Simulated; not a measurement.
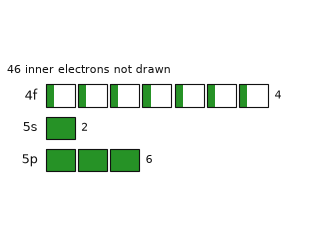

**Figure 1.** The outer shells as the input fills them: a box for each of the 2l + 1 orbitals, shaded by the share of the shell that is filled, with the electron count at the right.

# Pm³⁺: atomic calculation

Pm³⁺ (Z = 61, 58 electrons) in the configuration [Xe] 4f4 (open shells shared over both j by 2j + 1). Computed at this level: Dirac Kohn-Sham, LDA (Slater exchange, Perdew-Wang correlation), spin-unpolarised, spherical densities, point nucleus (the in-house radial solver).

**Output**
```
1s1/2   1   2.0000       -1652.52695564
2s1/2   1   2.0000        -269.55845649
2p1/2   1   2.0000        -255.41896288
2p3/2   1   4.0000        -234.85710248
3s1/2   1   2.0000         -59.68426748
3p1/2   1   2.0000         -53.61175958
3p3/2   1   4.0000         -49.47981362
3d3/2   1   4.0000         -38.88993462
3d5/2   1   6.0000         -37.99377466
4s1/2   1   2.0000         -12.76968257
4p1/2   1   2.0000         -10.45800413
4p3/2   1   4.0000          -9.54592410
4d3/2   1   4.0000          -5.73479775
4d5/2   1   6.0000          -5.57190429
4f5/2   1   1.7143          -1.18556223
4f7/2   1   2.2857          -1.16599091
5s1/2   1   2.0000          -2.55163439
5p1/2   1   2.0000          -1.90398685
5p3/2   1   4.0000          -1.76760098
Etot -10018.57188634671
Ekin 10832.159860847876
Encl -24456.009189496363
Eh 3826.835894781275
Exc -221.55845247949895
err 6.036933462781954e-10
it 15
```

**Orbitals**

```tsv
orbital	occupation	energy (eV)	⟨r⟩ (bohr)	outer maximum (bohr)
1s	2	−44967.5	0.02319	0.0148
2s	2	−7335.1	0.09852	0.0840
2p1/2	2	−6950.3	0.08248	0.0637
2p3/2	4	−6390.8	0.08900	0.0693
3s	2	−1624.1	0.2605	0.239
3p1/2	2	−1458.9	0.2500	0.226
3p3/2	4	−1346.4	0.2627	0.238
3d3/2	4	−1058.2	0.2340	0.190
3d5/2	6	−1033.9	0.2380	0.193
4s	2	−347.481	0.5923	0.552
4p1/2	2	−284.577	0.6070	0.558
4p3/2	4	−259.758	0.6357	0.584
4d3/2	4	−156.052	0.6794	0.597
4d5/2	6	−151.619	0.6896	0.605
5s	2	−69.434	1.404	1.27
5p1/2	2	−51.810	1.558	1.38
5p3/2	4	−48.099	1.638	1.45
4f5/2	1.714	−32.261	0.9306	0.623
4f7/2	2.286	−31.728	0.9405	0.628
```

**Slater integrals of the outer shells (hartree)**

| integral | value |
| --- | --- |
| F0(4f7/2,4f7/2) | 0.9885 |
| F2(4f7/2,4f7/2) | 0.4632 |
| F4(4f7/2,4f7/2) | 0.2892 |
| F6(4f7/2,4f7/2) | 0.2077 |
| F0(4f7/2,4f5/2) | 0.9935 |
| F2(4f7/2,4f5/2) | 0.4657 |
| F4(4f7/2,4f5/2) | 0.2908 |
| F6(4f7/2,4f5/2) | 0.2088 |
| G0(4f7/2,4f5/2) | 0.9914 |
| G2(4f7/2,4f5/2) | 0.4649 |
| G4(4f7/2,4f5/2) | 0.2903 |
| G6(4f7/2,4f5/2) | 0.2085 |
| F0(4f7/2,5p3/2) | 0.6519 |
| F2(4f7/2,5p3/2) | 0.2343 |

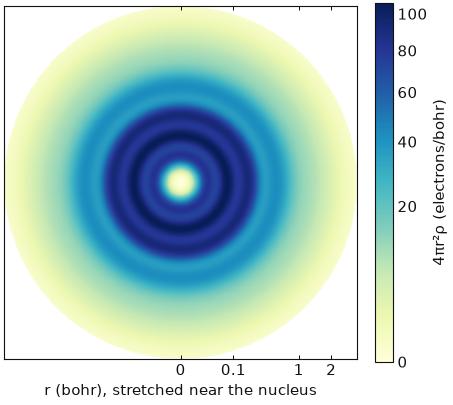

**Figure 2.** The radial density 4πr²ρ as a disc about the nucleus, with the radius drawn as r to the power 0.35. There are 4 maxima, at r = 0.0162, 0.0716, 0.199 and 0.551 bohr, parted by minima at 0.0314, 0.132 and 0.400 bohr, inside which lie 2.0, 11.2 and 29.1 electrons. The configuration has 5 principal shells, so not every shell has a maximum of its own.

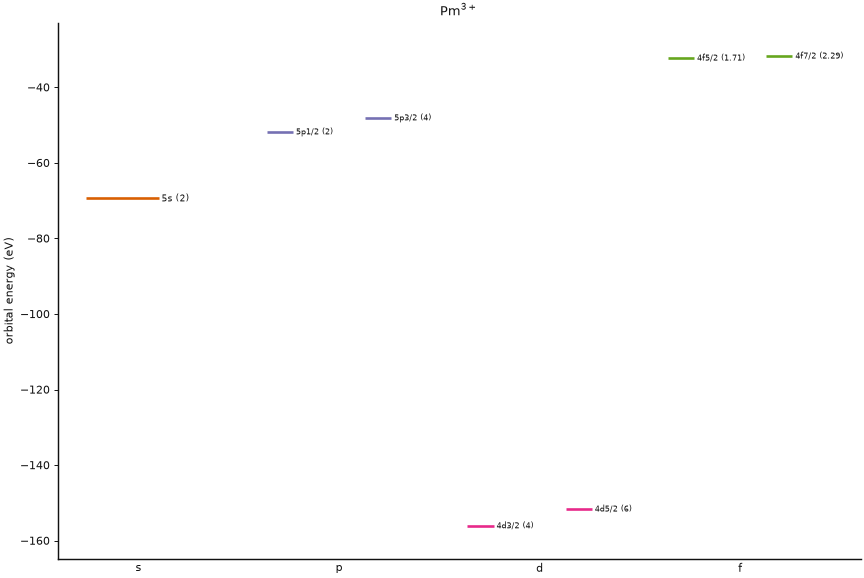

**Figure 3.** The outer levels are drawn by angular momentum (occupations in brackets, the lower j at the left of each column). The highest occupied level is 4f7/2 at −31.7 eV. The highest 4 occupied levels, from the top down, are 4f7/2 (−31.7 eV), 4f5/2 (−32.3 eV), 5p3/2 (−48.1 eV), 5p1/2 (−51.8 eV). Spin-orbit splittings: 4f 0.533 eV, 5p 3.71 eV, 4d 4.43 eV.

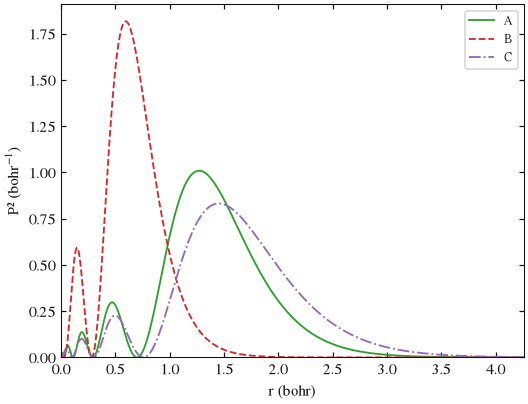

**Figure 4.** The radial probability densities P² (large components) of 5p3/2, 5s and 4d3/2. A is 5s; B is 4d3/2; C is 5p3/2. 4d3/2: outer maximum at 0.597 bohr, ⟨r⟩ = 0.679 bohr, 1 node, eigenvalue −156.1 eV; 5s: outer maximum at 1.27 bohr, ⟨r⟩ = 1.40 bohr, 4 nodes, eigenvalue −69.4 eV; 5p3/2: outer maximum at 1.45 bohr, ⟨r⟩ = 1.64 bohr, 3 nodes, eigenvalue −48.1 eV. The innermost lobes are too small to be seen at this scale.

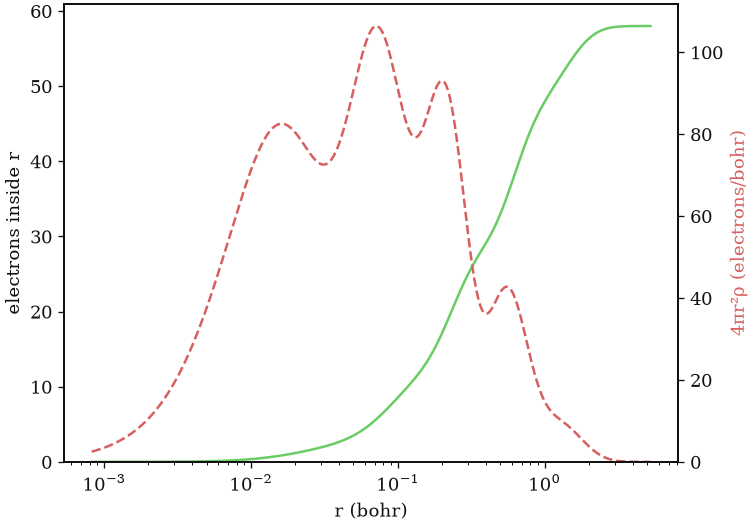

**Figure 5.** The number of electrons inside radius r (solid) and the radial density 4πr²ρ (dashed). The count levels off at 58 electrons. Half of them lie within 0.396 bohr, 90 % within 1.37 bohr and 99 % within 2.44 bohr. The radial density has minima at 0.0314, 0.132 and 0.400 bohr, where the count stands at 2.0, 11.2 and 29.1; these part the shells that the density resolves.

**Input file**
```
Z 61
configuration [Xe] 4f4
relativity Dirac
functional lda,pw
spin unpolarised
j_filling average
nucleus point
c 137.035999084
```

Energies in input and log are in hartree, lengths in bohr.

Launched within a batch (the task file carries these settings):
```bash
python <driver script> task.json out
```

**Summary**

| quantity | value |
| --- | --- |
| outcome | converged |
| total energy | −10018.5719 hartree |
| kinetic energy | 10832.1599 hartree |
| electron–nucleus energy | −24456.0092 hartree |
| Hartree energy | 3826.8359 hartree |
| exchange–correlation energy | −221.558452 hartree |
| radius at density 0.001 e/bohr³ | 3.35 bohr |
| SCF iterations | 15 |
| hardware | 1 thread of AMD EPYC, 163 GiB of memory available, shared host |

The run behind this took 0.14 s of wall time on one thread of AMD EPYC 7R43. The machine was shared, so the time is rough.
